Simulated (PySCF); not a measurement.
## Density-of-states run of MoRu (part 1 of 2)

MoRu (P-6m2, 2 atoms in the cell), computed with Kohn-Sham DFT of a periodic cell in Gaussian orbitals, PBEsol, DZVP-MOLOPT-SR/GTH-PBE, no spin polarisation (PySCF 2.14.0).

The structure derives from a Materials Project entry.

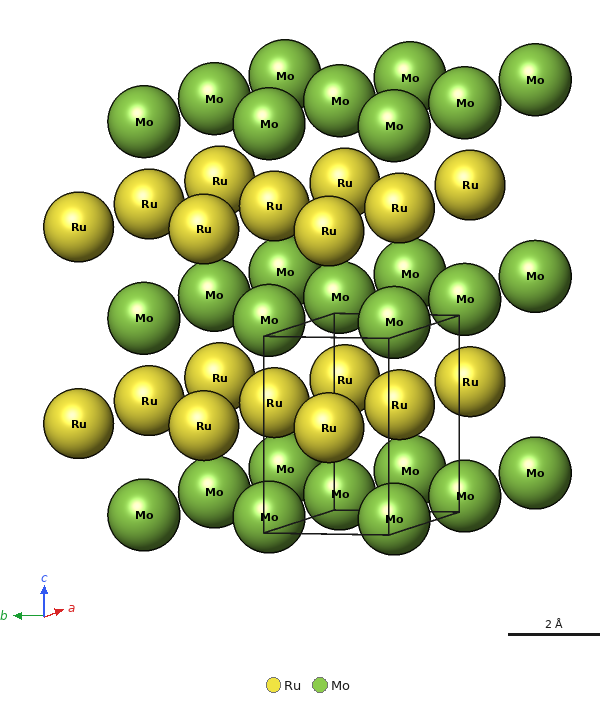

Fig. 1: The structure as given in the input (spheres-only view of the cell of the calculation, repeated 3 × 3 × 2, seen at an oblique angle). An atom can appear more than once, as a periodic image.

## Input file
```python
import json
import numpy as np
from pyscf.pbc import gto, scf, dft, df

cell = gto.Cell()
cell.basis = {'Mo': 'DZVP-MOLOPT-SR-GTH-q14', 'Ru': 'DZVP-MOLOPT-SR-GTH-q16'}
cell.pseudo = {'Mo': 'GTH-PBE-q14', 'Ru': 'GTH-PBE-q16'}
cell.fromfile('MoRu.xyz')
cell.ke_cutoff = 83  # hartree
cell.exp_to_discard = 0.02
cell.precision = 1e-08
cell.space_group_symmetry = True
cell.symmorphic = False
cell.max_memory = 5880  # MB
cell.verbose = 4
cell.build()

res = {}
kpts = cell.make_kpts([11, 11, 6], space_group_symmetry=True, time_reversal_symmetry=True)
cell.space_group_symmetry = False  # the mesh holds the operations; no search on the supercells of the integral code
mf = dft.KRKS(cell, kpts, xc='pbesol')
mf = mf.multigrid_numint()
mf = mf.smearing(sigma=0.00183747, method='fermi')  # hartree
mf.conv_tol = 1e-07
mf.max_cycle = 60

mf.kernel()
res.update(converged=bool(mf.converged), e_tot=mf.e_tot, nelec=cell.nelectron, nao=cell.nao, mesh=list(map(int, cell.mesh)), a=cell.lattice_vectors().tolist(), coords=cell.atom_coords().tolist(),
           mo_energy=[np.real(x).tolist() for x in mf.mo_energy], mo_occ=[np.real(x).tolist() for x in mf.mo_occ])
res.update(e_free=mf.e_free, e_zero=mf.e_zero)
res.update(kpts=kpts.kpts_scaled_ibz.tolist(), weights=kpts.weights_ibz.tolist())
res['parts'] = {k: float(np.real(v)) for k, v in mf.scf_summary.items() if np.isscalar(v)}
json.dump(res, open('results.json', 'w'))
if not mf.converged:
    raise SystemExit('SCF not converged')

print('levels (eV)')
for i, kp in enumerate(res['kpts'][:40]):
    print('k %7.4f %7.4f %7.4f  ' % tuple(kp), ' '.join('%.3f' % (x * 27.211386) for x in res['mo_energy'][i][:20]))

mf = mf.to_khf()  # unfold to the whole mesh
kpts = mf.kpts
# Mulliken populations
dm, s = np.asarray(mf.make_rdm1()), np.asarray(mf.get_ovlp())
sites = cell.aoslice_by_atom()[:, 2:]
tot = np.einsum('kij,kji->i', dm, s).real / len(kpts)
res['mulliken'] = [cell.atom_charge(i) - tot[a0:a1].sum() for i, (a0, a1) in enumerate(sites)]
print('Mulliken charges', np.round(res['mulliken'], 5))

# density of states, Gaussians of 0.15 eV
e = np.asarray(mf.mo_energy).real.reshape(1, -1) * 27.211386
ef = mf.get_fermi()
ef = np.max(ef) * 27.211386
x = np.arange(-15, 10.01, 0.1) + round(ef, 1)
dos = np.exp(-((x[:, None, None] - e) / 0.15) ** 2 / 2).sum(-1).T / (0.15 * np.sqrt(2 * np.pi) * len(kpts)) * 2
res.update(dos_e=x.tolist(), dos=dos.tolist())
for a, b in zip(x[::5], dos.T[::5]):
    print('%8.2f' % a, ' '.join('%9.4f' % y for y in b))

# density on a uniform mesh
grids = dft.gen_grid.UniformGrids(cell)
grids.mesh = [15, 15, 25]
grids.build()
ni = dft.numint.KNumInt()
rho = [ni.get_rho(cell, x, grids, kpts) for x in [dm]]
np.save('rho.npy', np.reshape(rho, (-1, *grids.mesh)))
res['done'] = True
json.dump(res, open('results.json', 'w'))
```

## File MoRu.xyz
```
2
Lattice="2.7774147960 0.0000000000 0.0000000000 -1.3887073980 2.4053117702 0.0000000000 0.0000000000 0.0000000000 4.4637070000" Properties=species:S:1:pos:R:3 pbc="T T T"
Ru    -0.0000000001      1.6035411802      2.2318535000
Mo     1.3887073981      0.8017705900      0.0000000000
```

Run as:
```bash
OMP_NUM_THREADS=4 python -u run.py > log
```

## Output
```
Discarded 0 diffused primitive functions, 0 contracted functions
time reversal: True
k-points in IBZ                         weights
  0:  0.000000,  0.000000,  0.000000    1/726
  1:  0.000000,  0.000000,  0.500000    1/726
  2:  0.000000,  0.000000,  0.666667    2/726
  3:  0.000000,  0.000000,  0.833333    2/726
  4:  0.545455,  0.454545,  0.000000    6/726
  5:  0.545455,  0.454545,  0.500000    6/726
  6:  0.545455,  0.454545,  0.666667    12/726
  7:  0.545455,  0.454545,  0.833333    12/726
  8:  0.636364,  0.363636,  0.000000    6/726
  9:  0.636364,  0.363636,  0.500000    6/726
 10:  0.636364,  0.363636,  0.666667    12/726
 11:  0.636364,  0.363636,  0.833333    12/726
 12:  0.727273,  0.272727,  0.000000    6/726
 13:  0.727273,  0.272727,  0.500000    6/726
 14:  0.727273,  0.272727,  0.666667    12/726
 15:  0.727273,  0.272727,  0.833333    12/726
 16:  0.727273,  0.636364,  0.000000    6/726
 17:  0.727273,  0.636364,  0.500000    6/726
 18:  0.727273,  0.636364,  0.666667    12/726
 19:  0.727273,  0.636364,  0.833333    12/726
 20:  0.727273,  0.727273,  0.000000    6/726
 21:  0.727273,  0.727273,  0.500000    6/726
 22:  0.727273,  0.727273,  0.666667    12/726
 23:  0.727273,  0.727273,  0.833333    12/726
 24:  0.818182,  0.181818,  0.000000    6/726
 25:  0.818182,  0.181818,  0.500000    6/726
 26:  0.818182,  0.181818,  0.666667    12/726
 27:  0.818182,  0.181818,  0.833333    12/726
 28:  0.818182,  0.636364,  0.000000    12/726
 29:  0.818182,  0.636364,  0.500000    12/726
 30:  0.818182,  0.636364,  0.666667    24/726
 31:  0.818182,  0.636364,  0.833333    24/726
 32:  0.818182,  0.727273,  0.000000    12/726
 33:  0.818182,  0.727273,  0.500000    12/726
 34:  0.818182,  0.727273,  0.666667    24/726
 35:  0.818182,  0.727273,  0.833333    24/726
 36:  0.818182,  0.818182,  0.000000    6/726
 37:  0.818182,  0.818182,  0.500000    6/726
 38:  0.818182,  0.818182,  0.666667    12/726
 39:  0.818182,  0.818182,  0.833333    12/726
 40:  0.909091,  0.090909,  0.000000    6/726
 41:  0.909091,  0.090909,  0.500000    6/726
 42:  0.909091,  0.090909,  0.666667    12/726
 43:  0.909091,  0.090909,  0.833333    12/726
 44:  0.909091,  0.545455,  0.000000    6/726
 45:  0.909091,  0.545455,  0.500000    6/726
 46:  0.909091,  0.545455,  0.666667    12/726
 47:  0.909091,  0.545455,  0.833333    12/726
 48:  0.909091,  0.636364,  0.000000    12/726
 49:  0.909091,  0.636364,  0.500000    12/726
 50:  0.909091,  0.636364,  0.666667    24/726
 51:  0.909091,  0.636364,  0.833333    24/726
 52:  0.909091,  0.727273,  0.000000    12/726
 53:  0.909091,  0.727273,  0.500000    12/726
 54:  0.909091,  0.727273,  0.666667    24/726
 55:  0.909091,  0.727273,  0.833333    24/726
 56:  0.909091,  0.818182,  0.000000    12/726
 57:  0.909091,  0.818182,  0.500000    12/726
 58:  0.909091,  0.818182,  0.666667    24/726
 59:  0.909091,  0.818182,  0.833333    24/726
 60:  0.909091,  0.909091,  0.000000    6/726
 61:  0.909091,  0.909091,  0.500000    6/726
 62:  0.909091,  0.909091,  0.666667    12/726
 63:  0.909091,  0.909091,  0.833333    12/726

******** <class 'pyscf.pbc.scf.smearing.SmearingKsymAdaptedKRKS'> ********
method = SmearingKsymAdaptedKRKS
initial guess = minao
damping factor = 0
level_shift factor = 0
DIIS = <class 'pyscf.scf.diis.CDIIS'>
diis_start_cycle = 1
diis_space = 8
diis_damp = 0
SCF conv_tol = 1e-07
SCF conv_tol_grad = None
SCF max_cycles = 60
direct_scf = True
direct_scf_tol = 1e-13

******** PBC SCF flags ********
N kpts (BZ) = 726
N kpts (IBZ) = 64
Exchange divergence treatment (exxdiv) = ewald
    madelung (= occupied orbital energy shift) = 0.05425720213596673
    Total energy shift due to Ewald probe charge = -1/2 * Nelec*madelung = -0.81385803204
DF object = <pyscf.pbc.df.fft.FFTDF object>
XC functionals = pbesol
small_rho_cutoff = 0
Uniform grid, mesh = [23 23 37]
Set gradient conv threshold to 0.000316228
nelec by numeric integration = 29.99999999999711
init E= -161.77055539926
    sigma = 0.00183747  Optimized mu = 0.888928558499  entropy = 0.299386921222
nelec by numeric integration = 29.999999999995207
    Total E(T) = -162.328992446293  Free energy = -162.329542560779  E0 = -162.329267503536
cycle= 1 E= -162.328992446293  delta_E= -0.558  |g|=   10  |ddm|=   45
    sigma = 0.00183747  Optimized mu = 0.818655176068  entropy = 0.446476522104
nelec by numeric integration = 29.999999999988933
    Total E(T) = -151.501106294248  Free energy = -151.501926681463  E0 = -151.501516487855
cycle= 2 E= -151.501106294248  delta_E= 10.8  |g|= 51.9  |ddm|= 67.6
    sigma = 0.00183747  Optimized mu = 0.767558276658  entropy = 0.256017979977
nelec by numeric integration = 29.999999999990997
    Total E(T) = -160.422053680576  Free energy = -160.422524105934  E0 = -160.422288893255
cycle= 3 E= -160.422053680576  delta_E= -8.92  |g|= 24.2  |ddm|= 53.5
    sigma = 0.00183747  Optimized mu = 0.77530324274  entropy = 0.36700607335
nelec by numeric integration = 30.000000000001844
    Total E(T) = -162.731771911442  Free energy = -162.732446274091  E0 = -162.732109092767
cycle= 4 E= -162.731771911442  delta_E= -2.31  |g|= 2.16  |ddm|= 22.2
    sigma = 0.00183747  Optimized mu = 0.796676311169  entropy = 0.379620014255
nelec by numeric integration = 29.999999999998135
    Total E(T) = -162.724683416606  Free energy = -162.725380956993  E0 = -162.725032186799
cycle= 5 E= -162.724683416606  delta_E= 0.00709  |g|= 3.42  |ddm|= 8.17
    sigma = 0.00183747  Optimized mu = 0.796329399593  entropy = 0.376981862562
nelec by numeric integration = 29.999999999997804
    Total E(T) = -162.727189477069  Free energy = -162.727882169932  E0 = -162.7275358235
cycle= 6 E= -162.727189477069  delta_E= -0.00251  |g|= 3.31  |ddm|= 0.385
    sigma = 0.00183747  Optimized mu = 0.795705124116  entropy = 0.385390458946
nelec by numeric integration = 29.99999999999877
    Total E(T) = -162.723435540008  Free energy = -162.724143683415  E0 = -162.723789611712
cycle= 7 E= -162.723435540008  delta_E= 0.00375  |g|= 3.47  |ddm|= 1.35
    sigma = 0.00183747  Optimized mu = 0.792467536692  entropy = 0.383321326755
nelec by numeric integration = 29.99999999999412
    Total E(T) = -162.761643134024  Free energy = -162.762347475462  E0 = -162.761995304743
cycle= 8 E= -162.761643134024  delta_E= -0.0382  |g|= 0.271  |ddm|= 5.95
    sigma = 0.00183747  Optimized mu = 0.792512299927  entropy = 0.38787098603
nelec by numeric integration = 29.999999999994316
    Total E(T) = -162.761928502735  Free energy = -162.762641204036  E0 = -162.762284853385
cycle= 9 E= -162.761928502735  delta_E= -0.000285  |g|= 0.0121  |ddm|= 0.589
    sigma = 0.00183747  Optimized mu = 0.792505089723  entropy = 0.386021009192
nelec by numeric integration = 29.999999999994152
    Total E(T) = -162.761933427284  Free energy = -162.762642729307  E0 = -162.762288078295
cycle= 10 E= -162.761933427284  delta_E= -4.92e-06  |g|= 0.00671  |ddm|= 0.13
    sigma = 0.00183747  Optimized mu = 0.79248747324  entropy = 0.386452994874
nelec by numeric integration = 29.999999999994166
    Total E(T) = -162.761932846596  Free energy = -162.76264294238  E0 = -162.762287894488
cycle= 11 E= -162.761932846596  delta_E= 5.81e-07  |g|= 0.00332  |ddm|= 0.0333
    sigma = 0.00183747  Optimized mu = 0.792487192352  entropy = 0.386392129732
nelec by numeric integration = 29.999999999994245
    Total E(T) = -162.761932992021  Free energy = -162.762642975968  E0 = -162.762287983994
cycle= 12 E= -162.761932992021  delta_E= -1.45e-07  |g|= 0.000921  |ddm|= 0.00782
    sigma = 0.00183747  Optimized mu = 0.792487082224  entropy = 0.386405879667
nelec by numeric integration = 29.99999999999411
    Total E(T) = -162.761932969489  Free energy = -162.762642978701  E0 = -162.762287974095
cycle= 13 E= -162.761932969489  delta_E= 2.25e-08  |g|= 2.73e-05  |ddm|= 0.00194
    sigma = 0.00183747  Optimized mu = 0.792487192424  entropy = 0.386402250365
```

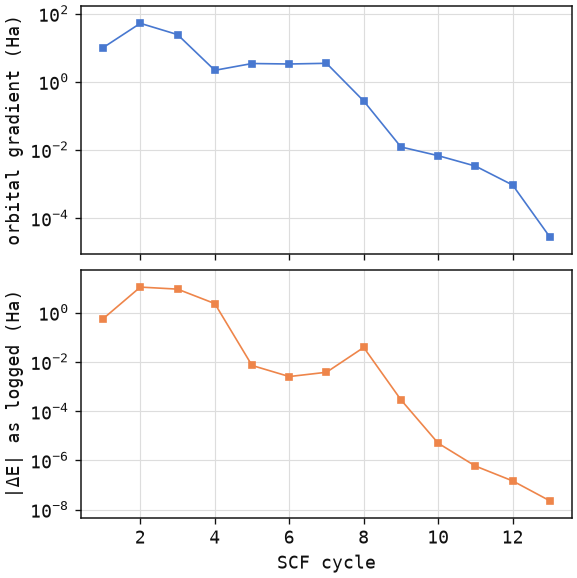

Fig. 2: Convergence of the self-consistent field: orbital gradient and size of the energy change against the SCF cycle. The residual comes down, with one marked jump up, by a factor of about 5, at step 2.

```
nelec by numeric integration = 29.99999999999412
    Total E(T) = -162.761932975841  Free energy = -162.762642978384  E0 = -162.762287977113
Extra cycle  E= -162.761932975841  delta_E= -6.35e-09  |g|= 0.000314  |ddm|= 0.000633
converged SCF energy = -162.761932975841
levels (eV)
k  0.0000  0.0000  0.0000   -53.840 -40.524 -20.985 -20.689 -20.689 -13.510 -12.818 -12.818 14.400 16.388 19.786 19.786 20.206 21.247 21.247 21.279 21.279 23.269 24.527 24.527
k  0.0000  0.0000  0.5000   -53.840 -40.526 -20.948 -20.689 -20.689 -13.583 -12.820 -12.820 16.165 16.468 19.416 19.592 19.592 20.187 20.316 20.316 22.901 22.901 24.334 24.334
k  0.0000  0.0000  0.6667   -53.840 -40.525 -20.957 -20.689 -20.689 -13.564 -12.819 -12.819 15.461 16.596 19.615 19.615 19.673 20.474 20.474 20.913 22.523 22.523 24.460 24.460
k  0.0000  0.0000  0.8333   -53.840 -40.524 -20.976 -20.689 -20.689 -13.528 -12.819 -12.819 14.692 16.468 19.710 19.710 20.046 20.831 20.831 21.839 21.839 22.419 24.538 24.538
k  0.5455  0.4545  0.0000   -53.769 -40.348 -21.258 -20.874 -20.827 -13.980 -13.386 -13.087 16.499 17.140 17.187 19.763 20.472 20.557 21.135 23.281 25.027 25.959 26.003 29.562
k  0.5455  0.4545  0.5000   -53.770 -40.348 -21.267 -20.879 -20.826 -13.959 -13.374 -13.092 16.475 16.596 17.934 18.309 21.025 22.365 22.528 23.415 23.503 25.422 26.000 26.118
k  0.5455  0.4545  0.6667   -53.770 -40.348 -21.264 -20.878 -20.826 -13.965 -13.377 -13.091 16.288 16.831 18.014 18.478 20.537 21.471 23.045 23.691 23.800 24.788 25.998 27.394
k  0.5455  0.4545  0.8333   -53.769 -40.348 -21.260 -20.875 -20.827 -13.975 -13.383 -13.088 16.471 16.668 18.023 19.035 19.971 21.058 22.225 23.262 24.538 25.659 25.984 28.870
k  0.6364  0.3636  0.0000   -53.780 -40.375 -21.171 -20.891 -20.806 -13.808 -13.406 -13.046 16.705 17.168 17.595 19.777 19.949 20.696 20.732 22.587 24.094 24.912 24.991 31.607
```

The PySCF run behind this (2 atoms in its input) needed 32 min of wall time on 4 threads of AMD EPYC 7R43 (Zen 3). The host was shared with other jobs, which can slow a run.
